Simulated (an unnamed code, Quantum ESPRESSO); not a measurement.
**TlCl (Fm-3m): from Born charge to LO-TO splitting**

How high does the longitudinal optical mode of TlCl (Fm-3m) lie, given the transverse one, the Born charge and ε∞?

Method: DFT LDA, scalar-relativistic, plane waves, PseudoDojo norm-conserving pseudopotentials, in Quantum ESPRESSO 8.0 development, patched.

### Step 1. Set-up

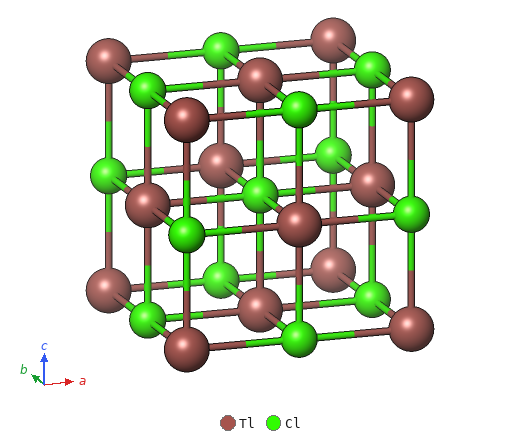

The starting structure, seen slightly off an axis (thallium brown, chlorine green). This picture shows the conventional cell, with its axes. Some periodic images of atoms are drawn too.

This is the cell after its relaxation at this level of theory, not the database cell from which that began.

### Step 2. What the response run gave

A linear-response run on the relaxed cell, with the response to an electric field; only its zone-centre results are used. Cutoff 62 Ry, k mesh 6×6×6.

The program printed:

```text
[banners, grids, parts of the stress and lines that vanish by symmetry left out]
Program PHONON v.8.0dev
     Dynamical matrices for q-points given in input
     (   1q-points):
[...]
Exchange-correlation= PW
                           (   1   4   0   0   0   0   0)
[...]
kinetic-energy cut-off    =      62.0000  Ry
     charge density cut-off    =     248.0000  Ry
     convergence threshold     =      1.0E-18
[...]
Exchange-correlation= PW
                           (   1   4   0   0   0   0   0)
[...]
q = (   0.0000000   0.0000000   0.0000000 )
     49 Sym.Ops. (with q -> -q+G )
     G cutoff =  860.6728  (  26469 G-vectors)     FFT grid: ( 45, 45, 45)
     number of k points=    16
[...]
Mode symmetry, O_h (m-3m)  point group:
[...]
Dielectric constant
[...]
End of electric fields calculation
          Dielectric constant in cartesian axis
          (       5.281866470      -0.000000000       0.000000000 )
          (      -0.000000000       5.281866470      -0.000000000 )
          (       0.000000000      -0.000000000       5.281866470 )
          Effective charges (d Force / dE) in cartesian axis without acoustic sum rule applied (asr)
           atom    1  Tl    Mean Z*:        1.89523
      Ex  (        1.89523       -0.00000        0.00000 )
      Ey  (       -0.00000        1.89523        0.00000 )
      Ez  (       -0.00000        0.00000        1.89523 )
           atom    2  Cl    Mean Z*:       -1.90978
      Ex  (       -1.90978        0.00000       -0.00000 )
      Ey  (        0.00000       -1.90978        0.00000 )
      Ez  (       -0.00000        0.00000       -1.90978 )
          Effective charges Sum: Mean:       -0.01455
[...]
Effective charges (d Force / dE) in cartesian axis with asr applied:
           atom    1  Tl    Mean Z*:        1.90251
[...]
atom    2  Cl    Mean Z*:       -1.90251
[...]
Dielectric constant from finite-differences
          (       5.281811763      -0.000000000      -0.000000000 )
          (      -0.000000000       5.281811763       0.000000000 )
          (      -0.000000000       0.000000000       5.281811763 )
[...]
(      -0.000000000      -0.000000000       0.000000000 )
          (       0.000000000      -0.000000000       0.000000000 )
          (       0.000000000      -0.000000000       0.000000000 )
          (      -0.000000000      -0.000000000       0.000000000 )
          (      -0.000000000      -0.000000000      -0.000000000 )
          (       0.000000000      -0.000000000       0.000000000 )
          (       0.000000000       0.000000000       0.000000000 )
          (       0.000000000       0.000000000       0.000000000 )
[...]
(      -0.000000000      -0.000000000       0.000000000 )
          (       0.000000000       0.000000000      -0.000000000 )
          (      -0.000000000       0.000000000      -0.000000000 )
          (      -0.000000000       0.000000000      -0.000000000 )
          (       0.000000000       0.000000000      -0.000000000 )
[...]
Representation #   1 modes #   1   2   3
[...]
End of self-consistent calculation
     Convergence has been achieved
     Representation #   2 modes #   4   5   6
[...]
End of self-consistent calculation
     Convergence has been achieved
[...]
Dielectric constant in cartesian axis
          (       5.281866470      -0.000000000       0.000000000 )
          (      -0.000000000       5.281866470      -0.000000000 )
          (       0.000000000      -0.000000000       5.281866470 )
          Effective charges (d Force / dE) in cartesian axis without acoustic sum rule applied (asr)
           atom    1  Tl    Mean Z*:        1.89523
      Ex  (        1.89523       -0.00000        0.00000 )
      Ey  (       -0.00000        1.89523        0.00000 )
      Ez  (       -0.00000        0.00000        1.89523 )
           atom    2  Cl    Mean Z*:       -1.90978
      Ex  (       -1.90978        0.00000       -0.00000 )
      Ey  (        0.00000       -1.90978        0.00000 )
      Ez  (       -0.00000        0.00000       -1.90978 )
          Effective charges Sum: Mean:       -0.01455
[...]
Effective charges (d Force / dE) in cartesian axis with asr applied:
           atom    1  Tl    Mean Z*:        1.90251
[...]
atom    2  Cl    Mean Z*:       -1.90251
[...]
q = (    0.000000000   0.000000000   0.000000000 )
[...]
freq (    1) =      -0.020664 [THz] =      -0.689275 [cm-1]
     freq (    2) =      -0.020664 [THz] =      -0.689275 [cm-1]
     freq (    3) =      -0.020664 [THz] =      -0.689275 [cm-1]
     freq (    4) =       2.709042 [THz] =      90.363923 [cm-1]
     freq (    5) =       2.709042 [THz] =      90.363923 [cm-1]
     freq (    6) =       2.709042 [THz] =      90.363923 [cm-1]
[...]
Mode symmetry, O_h (m-3m)  point group:
     freq (   1-   3) =         -0.7  [cm-1]   --> T_1u G_15  G_4- I
     freq (   4-   6) =         90.4  [cm-1]   --> T_1u G_15  G_4- I

   JOB DONE.
```

| quantity | value |
| --- | --- |
| cell volume Ω (Å³) | 59.410 |
| mass of Tl (u) | 204.380 |
| mass of Cl (u) | 35.450 |
| Born charge of Tl, raw (e) | 1.895 |
| Born charge of Cl, raw (e) | -1.910 |
| ε∞ | 5.282 |
| ω(TO) after the sum rule (cm⁻¹) | 90.4 |

### Step 3. The calculation

The charges must sum to zero over the cell; taking off their mean, -0.007 e, leaves Z* = 1.902 e on Tl. In the polar mode Tl moves against Cl, so the reduced mass is μ = 204.38 × 35.45 / 239.83 = 30.210 u.

A longitudinal wave builds up a field that adds to the restoring force: ω(LO)² = ω(TO)² + 4π Z*² / (μ Ω ε∞), in Hartree atomic units. With μ = 55069 electron masses and Ω = 400.92 bohr³ the second term is 3.9003e-07 Ha², or 18787 cm⁻² (1 Ha = 219474.6 cm⁻¹).

So ω(LO) = √(8165 + 18787) = 164.2 cm⁻¹, and by the Lyddane-Sachs-Teller relation ε₀ = ε∞ (ω(LO)/ω(TO))² = 17.44.

### Step 4. Check against the program

The analysis program adds the same non-analytic term to the full matrix, here for q along (1 0 0).

The program printed:

```text
[banner, memory and clock lines left out]
Program DYNMAT v.8.0dev

     Reading Dynamical Matrix from file g.dyn
     ...Force constants read
     ...epsilon and Z* read
     ...Raman cross sections read

     Polarizability (A^3 units)
     multiply by 0.411982 for Clausius-Mossotti correction (not under assume_isolated = 'mt')
        20.243514   -0.000000    0.000000
        -0.000000   20.243514   -0.000000
         0.000000   -0.000000   20.243514

     IR activities are in (D/A)^2/amu units

# mode   [cm-1]    [THz]      IR
    1     -0.00   -0.0000    0.0000
    2     -0.00   -0.0000    0.0000
    3      0.00    0.0000    0.0000
    4     90.36    2.7091    2.7642
    5     90.36    2.7091    2.7642
    6    164.18    4.9218    2.7642
```

ε₀ comes from the program's run without a direction of q.

| quantity | by hand | program |
| --- | --- | --- |
| ω(LO) (cm⁻¹) | 164.2 | 164.2 |
| ε₀ | 17.44 | 17.43 |

### Step 5. What came out

- TO mode: 90.36 cm⁻¹
- LO mode: 164.2 cm⁻¹
- static dielectric constant: 17.43

What this shows: The LO mode of TlCl (Fm-3m) lies at 164 cm⁻¹, 74 cm⁻¹ above the TO mode; the formula meets the program within 0.1 cm⁻¹, as it must for a cubic crystal with one polar mode. ω(LO)² − ω(TO)² goes with Z*²/ε∞: an error of 5 % in ε∞ would move the LO mode by 2.7 cm⁻¹, and semilocal functionals tend to overestimate ε∞. These are harmonic values at zero temperature, at the volume of this functional, for the structure held cubic; stability elsewhere in the zone is no part of this calculation.

Measured cost of this study's runs, whether or not they are used above (LDA, TlCl, 2 atoms, k-mesh 6×6×6, cutoff 62 Ry), on shared hosts:

| program | run | hardware | runs | wall time |
| --- | --- | --- | --- | --- |
| Quantum ESPRESSO's pw.x | SCF | 2 MPI ranks of Intel Xeon 6975P-C (Granite Rapids) | 1 | 5.6 s |
| Quantum ESPRESSO's ph.x | phonons by linear response | 2 MPI ranks of Intel Xeon 6975P-C (Granite Rapids) | 1 | 5.1 min |
| Quantum ESPRESSO's dynmat.x | zone-centre modes, IR and Raman | 1 thread of Intel Xeon 6975P-C (Granite Rapids) | 2 | 0.57 to 0.58 s each |

Each time is that of one step. Some steps read the files of earlier runs, which need not all be listed here.

[Host names and launcher messages were left out of these logs when they were recorded.]

[Logs are printed without paths, hosts, clocks, repeated set-up lines and the standing remarks that a program may print on its own settings, such as how far it seeks lower states.]

[Hosts, paths, dates, database ids (printed as entryN), source tags and the programs' standing remarks are cut or masked in the printed files.]
